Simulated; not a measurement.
# The substitutional impurity C_Sr in SrO (Fm-3m) at charge −1, part 2 of 2

One charge state (−1) of a substitutional impurity in SrO (Fm-3m), run in a cell of 54 host atoms with 1 Sr taken out and 1 C put in.

Plane-wave PAW DFT, r2SCAN; relaxation and single points of a defect supercell at fixed charge in a uniform background.

So far: The starting structure; Geometry, r2SCAN.

### Step 2. Geometry, r2SCAN (continued)

Level of this step: plane-wave PAW DFT, r2SCAN; relaxation of all atoms of a defect supercell at fixed charge in a uniform background; PAW set soft_1.

The steps of the relaxation:

```
step  energy less that of the first step (eV)  largest force component (eV/Å)
   1                                   0.0000                          1.6774
   2                                  -1.0796                          0.8073
   3                                  -1.5923                          0.7531
   4                                  -1.8960                          1.4463
   5                                  -2.4346                          2.3475
   6                                  -3.3345                          3.4444
   7                                  -4.4051                          1.8134
   8                                  -4.1277                         11.4889
   9                                  -4.7570                          1.5385
  10                                  -4.8830                          0.3415
  11                                  -4.9539                          0.3874
  12                                  -4.9673                          0.0701
  13                                  -4.9700                          0.0728
  14                                  -4.9717                          0.0187
  15                                  -4.9720                          0.0087
```

Relaxation step 8 was tried and not accepted.

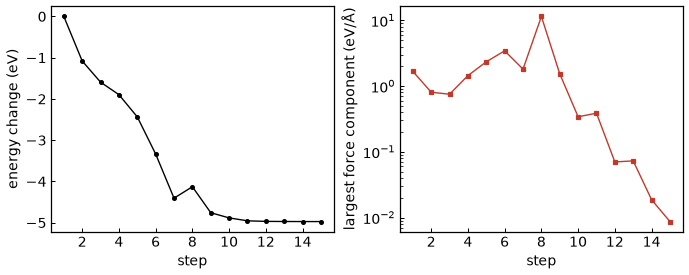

Energy and largest force along the relaxation.

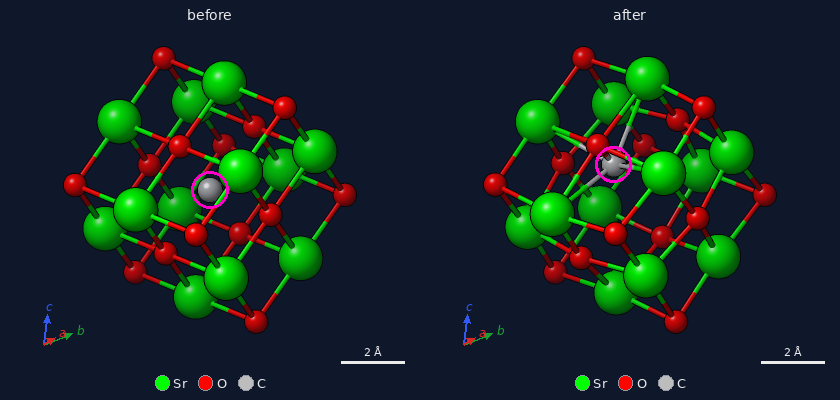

Before and after: the atoms that start within 5 Å of the centre. C27, which moves most, is ringed if it is among them.

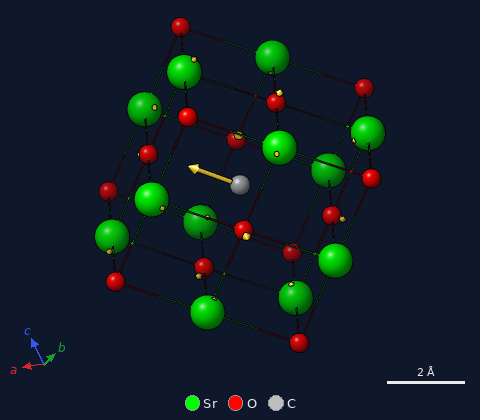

Displacements in the relaxation from the typed sites near the centre, scaled, the mean shift taken out; the longest in the cell stands for 1.42 Å.

The atoms that moved most (Å, from the sites as typed, ahead of the random displacement, the mean shift of all atoms taken out):

```
atom      dx      dy      dz  length
 C27   0.044   1.415   0.002   1.415
 O52  -0.006  -0.070   0.290   0.298
 O30  -0.005  -0.066  -0.290   0.297
 O36   0.239   0.015  -0.001   0.240
 O34   0.000  -0.236  -0.001   0.236
 O46  -0.221   0.023   0.000   0.222
Sr29   0.181  -0.043   0.000   0.186
Sr39  -0.177  -0.039   0.000   0.181
```

The largest force component ends at 0.0087 eV/Å, within the tolerance of 0.02 eV/Å. The energy fell by 4.97 eV, counted from the randomly displaced start.

Neighbours of C27 at the end:

```
atom  distance (Å)
 O48         1.254
Sr45         2.885
Sr23         2.889
Sr29         2.940
Sr39         3.019
 O36         3.109
 O46         3.167
 O52         3.230
 O30         3.231
```

Among the atoms that came to bonding distance: O48–C27 1.25 Å (from 2.58).

### Step 3. Single point on the relaxed structure

The relaxed structure is kept and the sampling changed to a 2×2×2 shifted mesh. This run also reports how far each state near the gap is spread, and the spin density at the nuclei.

The sampling is now a 2×2×2 shifted mesh.

qm1_M1.point/input.yaml

```yaml
crystal:
  checkpoint: "../qm1_M1.relax.run"
  host: checkpoint
total_charge: -1
basis:
  ecutwfc: 500
  xc_grid: 2
hamiltonian:
  xc: r2scan
  pseudopotentials: { kind: paw, paw: { folder: soft_1 } }
kpoints:
  mp_grid: { grid: [2, 2, 2], shift: [0.5, 0.5, 0.5] }
magnetization:
  spin_polarized: true
  initial_magnetization: 1
  spin_locking: { lock_magnetization: hard }
scf:
  occupations: { method: fermi_dirac, width: 0.01 }
  max_iter: 80
output:
  forces: true
  eigenvalues: true
  charged_corrections:
    epsilon: 3.86
    static_epsilon: 21.43
    defect_position: [0.5, 0.5, 0.5]
  eigenstates: { localisation: true }
  populations: true
  efg: {}
checkpoint:
  read: "../qm1_M1.relax.run"
  write: "../qm1_M1.point.run"
  compress: false
  write_wavefunctions: false
  write_every: 100000
```

Launch:

```sh
$ dft run input.yaml --threads 8 --pin off --max-ram 15073MiB --backend cpu --events-out ev --progress --plain --runs-dir out
```

Numbers of over 12 decimals in the logs are rounded to 6 here.

Output:

```text
[...]
crystal.checkpoint: the structure is that of <dir>, a `relax` run, at its step 15: its result, under r2scan at a charge of -1 e; 54 atoms read, 0 with a starting moment; crystal.structure_sha256 for this input is
Sr: output.efg is read without spin–orbit coupling, which moves field gradients at and beside such atoms by some per cent and up to a factor of two; PAW files take it under magnetization.noncollinear and magnetization.spin_orbit
[...]
Crystal: 54 atoms, lattice volume = 927.516 Å³
Basis set: ecut = 500 eV, 23505 PW (Γ), exchange–correlation on 160×160×160 points (8 copies of the dense FFT grid, shifted against one another)
Bands: 268, of which v1, the nominal top of the filled ones, is band 214 counted from 1 (213 counted from 0)
Symmetry: 1 space group operations
[...]
k-points: 4 of 8 (time reversal used)
[...]
Stability of the state it starts from, as read at its close in the collinear treatment: not read, because the mixer in use, unlike msr1, does not test its closes by its own steps (another_mixer); its run was given moments
Starting moments: Σ|m| = 1 μB on 54 of 54 sites; this step starts from the density that it was given
[...]
SCF iter  13: F=-108109.710130 eV  HF=-108109.710130 eV  |F-HF|=1.02e-10  |Δ(HF+E_count)|=   4.02e-8  Δρ=3.08e-7 (↑3.08e-7 ↓2.20e-7)  dr2=1.34e-9  dr2_τ=2.36e-11  dr2_m=9.09e-11  M=1.000 μB ∫|m|=1.110 μB  ethr=2.63e-12  ⟨swp⟩=6.0  Hψ=7505  notcnv=0
SCF 1 converged in 13 iterations: F = -108109.710130 eV  dr2 = 1.34e-9
[...]
this state was not tested for a lower state beside it, because the mixer in use, unlike msr1, does not test its closes by its own steps (another_mixer; see scf.mixing.algorithm and scf.lower_state_search)
SCF converged after 13 iterations
Magnetization: 1.0000 μB (214.0000 up, 213.0000 down)
Absolute magnetization: 1.1091 μB (∫|ρ↑−ρ↓|, with the PAW one-centre terms)
[...]
Per-site moments (μB) at R_I (Å): [(3.955799475250426e-5, 1.057341), (0.000674081, 1.009791), (2.535713697996459e-5, 1.060105), [... 51 left out ...]
Free energy (F): -108109.710130 eV
[...]
Internal energy: -108109.710130 eV  (E = F + TS)
E sigma→0 (E₀):  -108109.710130 eV
Fermi energy:    9.498279 (↑ 9.498279, ↓ 8.835813) eV
[...]
--- Forces (eV/Å), atoms counted from 1 ---
  atom   1  Sr     0.00256185     0.00162359    -0.00108239
  atom   2  O      0.00071552     0.01251001     0.00666552
  [... 8 atoms left out ...]
  atom  11  Sr    -0.00043236     0.00059633     0.00325413
  [... 3 atoms left out ...]
  atom  15  Sr    -0.00331142    -0.01076130    -0.00157891
  [... 9 atoms left out ...]
  atom  25  Sr    -0.00436856    -0.00121412    -0.00060537
  [... 1 atom left out ...]
  atom  27  C     -0.00211736    -0.02998720    -0.00400470
  [... 2 atoms left out ...]
  atom  30  O      0.00004762    -0.00337818    -0.00827556
  [... 3 atoms left out ...]
  atom  34  O      0.00383774     0.00725308     0.00450761
  [... 1 atom left out ...]
  atom  36  O     -0.00298180    -0.00495714     0.00256889
  [... 9 atoms left out ...]
  atom  46  O     -0.00783874    -0.00681358    -0.00041342
  [... 1 atom left out ...]
  atom  48  O      0.01346311     0.05128631     0.00484614
  [... 3 atoms left out ...]
  atom  52  O      0.00401656     0.01354606     0.01213631
  [... 2 atoms left out ...]
  max |Σ_I F_I| component: 2.11e-3 eV/Å
--- PAW observables at the nuclei: V_zz in 10²¹ V/m², potentials from the cell's mean, atoms counted from 1 ---
  [... 20 lines on atoms farther from the defect left out ...]
  atom  11  Sr V_zz =    -3.359685   η = 0.1983   by run symmetry: allowed
            electrostatic potential = -5510.942340 V   contact ρ = 414135.614275 e/Å³   contact ρ_s (e/Å³): all electrons -0.015236, valence -0.015168
  [... 6 lines on atoms farther from the defect left out ...]
  atom  15  Sr V_zz =    +2.711212   η = 0.9268   by run symmetry: allowed
[...]
atom  25  Sr V_zz =    +2.614164   η = 0.8678   by run symmetry: allowed
[...]
atom  27  C  V_zz =    +8.383793   η = 0.0292   by run symmetry: allowed
[...]
atom  30  O  V_zz =    -1.944872   η = 0.0222   by run symmetry: allowed
[...]
atom  34  O  V_zz =    -0.820320   η = 0.5810   by run symmetry: allowed
[...]
atom  36  O  V_zz =    +0.763349   η = 0.9509   by run symmetry: allowed
[...]
atom  46  O  V_zz =    +0.775977   η = 0.6449   by run symmetry: allowed
[...]
atom  48  O  V_zz =    -8.071234   η = 0.3184   by run symmetry: allowed
[...]
atom  52  O  V_zz =    -1.942515   η = 0.0128   by run symmetry: allowed
[...]
--- Charged-cell corrections in eV (Makov–Payne, q = -1.000 e, ε = 3.860 of the electrons, 21.430 with the ions) ---
[...]
E_corr1          = +0.552417  (monopole, q²α_M/2εL)
  F Makov-Payne    = n/a  (the rows are of the electrons' constant alone; dft place-levels tells what screens the charge)
[...]
--- Band table (eV; the first three rows and the last of 8) ---
[...]
[... further k-points left out ...]
--- Löwdin populations: 54 sites ---
  site symbol       q [e]    m [muB]
     0     Sr      8.3329     0.0000
     1      O      7.3951     0.0004
  [... 8 atoms left out ...]
    10     Sr      8.3290     0.0002
  [... 3 atoms left out ...]
    14     Sr      8.3258    -0.0001
  [... 9 atoms left out ...]
    24     Sr      8.3260    -0.0001
  [... 1 atom left out ...]
    26      C      4.2028     0.7432
  [... 2 atoms left out ...]
    29      O      7.3808     0.0212
  [... 3 atoms left out ...]
    33      O      7.3870    -0.0001
  [... 1 atom left out ...]
    35      O      7.3603    -0.0038
  [... 9 atoms left out ...]
    45      O      7.3596    -0.0038
  [... 1 atom left out ...]
    47      O      6.5487     0.1495
  [... 3 atoms left out ...]
    51      O      7.3809     0.0210
  [... 2 atoms left out ...]
  spilling = 0.018367 (of n_electrons = 427.000000)
```

Wall time 3.8 min (8 threads of Arm Neoverse V1, shared host); peak memory 10 GiB; 29 min of CPU time.

The column dr2 measures how far the density is from self-consistency, as an energy; F and HF (Harris–Foulkes) agree once it is small.

Under r2SCAN at a 2×2×2 shifted mesh the largest force component on this structure is 0.05 eV/Å.

From eigenstates.tsv, first k-point; energies on the run's zero. The participation number counts the atoms that a state is spread over, of 54; bands count from 0.

```
spin  band  energy (eV)  occupation  participation  largest share on  share
down   207        7.162        1.00           10.7               O52   0.19
down   208        7.178        1.00           14.3               O30   0.15
down   209        7.222        1.00            9.3               O52   0.18
down   210        7.232        1.00            9.3               O30   0.20
down   211        7.357        1.00            7.5               O36   0.25
down   212        7.501        1.00            4.5               O52   0.33
down   213       10.181        0.00            3.0               C27   0.54
down   214       10.957        0.00            4.4               C27   0.44
down   215       11.559        0.00           40.9               Sr1   0.04
down   216       11.664        0.00           44.6               Sr1   0.04
down   217       11.729        0.00           44.5               Sr7   0.04
  up   208        7.152        1.00           10.7               O52   0.19
  up   209        7.201        1.00           11.3               O14   0.12
  up   210        7.218        1.00           12.0               O52   0.14
  up   211        7.343        1.00            8.3               O36   0.23
  up   212        7.432        1.00            5.4               O52   0.29
  up   213        9.039        1.00            2.8               C27   0.55
  up   214        9.931        0.00            2.8               C27   0.56
  up   215       11.544        0.00           41.1               Sr1   0.04
  up   216       11.639        0.00           44.5               Sr1   0.04
  up   217       11.698        0.00           46.0               Sr7   0.04
  up   218       12.186        0.00           44.0              Sr37   0.04
```

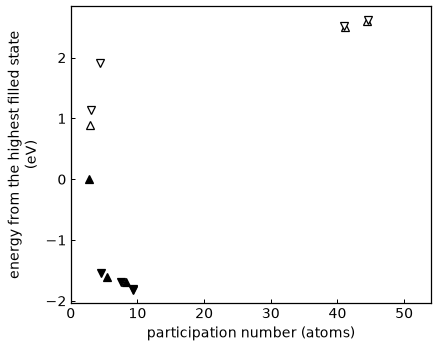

States next to the filling edge at the first k-point: energy against spread. Filled marks are occupied, open marks empty; triangles up and down are the spins.

Under r2SCAN at the first k-point of a 2×2×2 shifted mesh, the highest filled state is spin up, spread over 3 of 54 atoms, and the lowest empty one, 0.89 eV above it, is spin up, spread over 3 of 54 atoms.

Löwdin populations of the atoms near the centre, and their excess over far atoms of the same element, which can also hold differences between inequivalent host sites (the log counts sites from 0):

```
atom  distance from the centre (Å)  electrons  excess
 C27                          1.41      4.203       -
 O48                          2.66      6.549  -0.829
 O46                          2.81      7.360  -0.019
 O36                          2.81      7.360  -0.018
 O34                          2.82      7.387   0.009
 O30                          2.87      7.381   0.003
 O52                          2.87      7.381   0.003
Sr15                          3.52      8.326  -0.006
```

The largest moments in the atoms' spheres: C27 0.20, O48 0.09, O30 0.03, O52 0.03, Sr45 0.01, Sr23 0.01 μB.

Contact couplings A = (2/3) μ0 ge μB gN μN ρs / (2S h), for each element's most abundant magnetic isotope:

```
atom  isotope  distance from the centre (Å)  contact spin density (e/Å³)  A (MHz)
 C27      13C                          1.41                        0.360     59.9
 O48      17O                          2.66                        0.203    -18.2
 O30      17O                          2.87                        0.113    -10.1
 O52      17O                          2.87                        0.111    -10.0
 Sr5     87Sr                          5.21                       0.0620     -1.8
Sr49     87Sr                          5.21                       0.0607     -1.7
 O36      17O                          2.81                      -0.0168      1.5
Sr23     87Sr                          3.65                      -0.0514      1.5
Sr45     87Sr                          3.65                      -0.0466      1.3
 O46      17O                          2.81                      -0.0144      1.3
```

From the caveats of place-levels on the r2SCAN run of this state at a 2×2×2 shifted mesh, each cut to its opening words:

- charge −1 (1 μB): its alignment with the host at atomic sites is doubtful: the cell is too small to show whether the defect's potential has decayed: take a larger one
- charge −1 (1 μB): flagged: stability check not made

### Step 4. Summary of results

| Item | Value |
| --- | --- |
| charge | −1 |
| total moment | 1.00 μB, locked in the input |
| energy gained in the first finished relaxation of this state as set up | 4.97 eV, from the randomly displaced start |
| largest displacement from the ideal sites | 1.42 Å |
| neighbours of C27 | O 1.25, Sr 2.88, Sr 2.89, Sr 2.94, Sr 3.02, O 3.11, O 3.17 Å |
| correction by place-levels, image charge and alignment (r2SCAN) | 0.41 eV |
| move of C27 off its site | 1.42 Å |
| highest filled state at the first k-point | spin up, spread over 3 of 54 atoms |
| lowest empty state at the first k-point | 0.89 eV above it, spin up, spread over 3 of 54 atoms |
| largest contact hyperfine coupling | 60 MHz (13C, C27) |

In words: At charge −1 the cell relaxes by 4.97 eV from its start (a figure that depends in part on that start) in its first finished relaxation; after the last one (r2SCAN) atoms stand up to 1.42 Å from the ideal sites; at the first k-point the highest filled state is spread over 3 of 54 atoms and the lowest empty one lies 0.89 eV above it. place-levels (r2SCAN) holds charge −1 at 1 μB, and puts (0/−1) at 2.61 eV (no change of the lowest state) above the valence top, with a gap of 3.80 eV. The energy fell by 4.972 eV from the randomly displaced start; against the sites as typed, C27 ends farthest off, by 1.42 Å, once the mean shift is taken out. C27 ends 1.41 Å from where it was put, so the defect's name tells the start alone. Against a neutral run at the same places, place-levels reads the difference in charge as narrow (1.22 Å where it is widest against the cell, wide from 1.55 Å); the carrier so read can be that of either run. What this leaves open: r2SCAN makes the gap too small and tends to spread out bound carriers.

[Logs are printed without paths, hosts, clocks, repeated set-up lines and the standing remarks that a program may print on its own settings, such as how far it seeks lower states.]

[Hosts, paths, dates, database ids (printed as entryN), source tags and the programs' standing remarks are cut or masked in the printed files.]

[A defect's name tells the site on which it was built; relaxed atoms can leave that site.]

[For some hosts the program warned that the k-mesh of the response run may be too coarse for force constants and the static dielectric constant; such warnings are not shown here.]
